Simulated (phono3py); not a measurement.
# Lattice thermal conductivity of BAs from first principles

BAs, cubic, space group F4̄3m (No. 216), a = 4.732 Å. LDA force constants from the unnamed code, conductivity by phono3py; third-order terms from a 4 × 4 × 4 supercell, between atoms up to 5.3 Å apart, 23 × 23 × 23 phonon wavevectors.

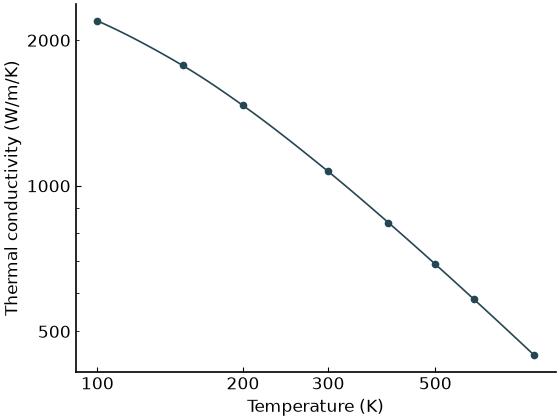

At 300 K the lattice conducts 1100 W/m/K. From 300 K up the conductivity falls as T to the power −0.89, near but not exactly 1/T. Three-phonon scattering and scattering by natural isotopes are included in the relaxation-time approximation, which counts normal processes as resistive and so tends to lie low. Four-phonon processes, which would lower the values (in BAs by a third or more), aren't included, nor are surfaces and defects, which limit real samples at low temperature.

Values given without a source come from calculations.

Cost of the run (phono3py, three-phonon scattering from given force constants, LDA, BAs, 2 atoms in the unit cell, supercell 4×4×4, third-order supercell 4×4×4, dense mesh 23×23×23): 6.5 min of wall time on 8 threads of Arm Neoverse V2, shared host. The earlier runs whose files it reads are not counted.
